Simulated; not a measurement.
# Density of states of NbGa₃

NbGa₃ in the tetragonal space group I4/mmm; a = 3.793 Å and c = 8.705 Å. Computed with LDA (a plane-wave cutoff of 420 eV and 12 × 12 × 12 k-points); the density of states was taken on 18 × 18 × 18 k-points. Zero is the Fermi level.

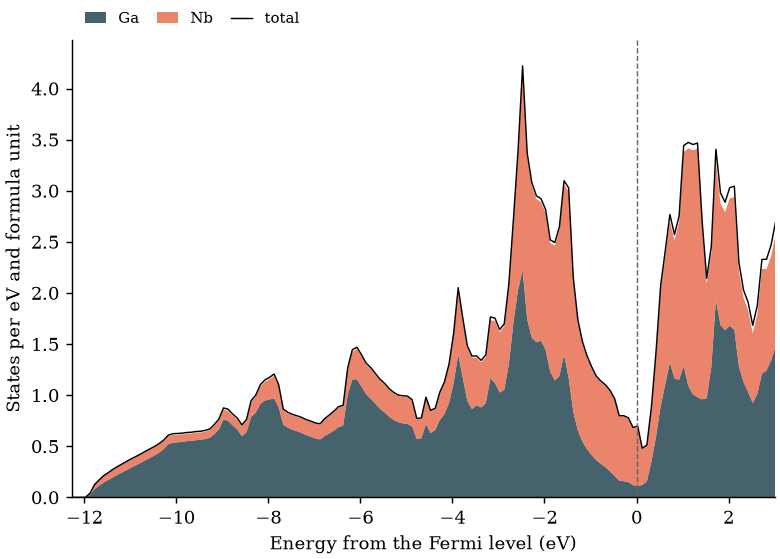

At the Fermi level the density of states is 0.68 states per eV and formula unit, mostly Nb 4d (78 %) with Ga 4p (16 %). The Fermi level lies at a dip of the curve, which within 1.5 eV rises to 3.0 below and 3.5 above.

The run (SCF, states at listed k-points, bands and DOS, LDA, NbGa3, 4 atoms, k-mesh 12×12×12, cutoff 420 eV, dense mesh 18×18×18) took 19 s on 4 threads of Intel Xeon Platinum 8259CL at 2.50GHz (Skylake/Cascade Lake), shared host.
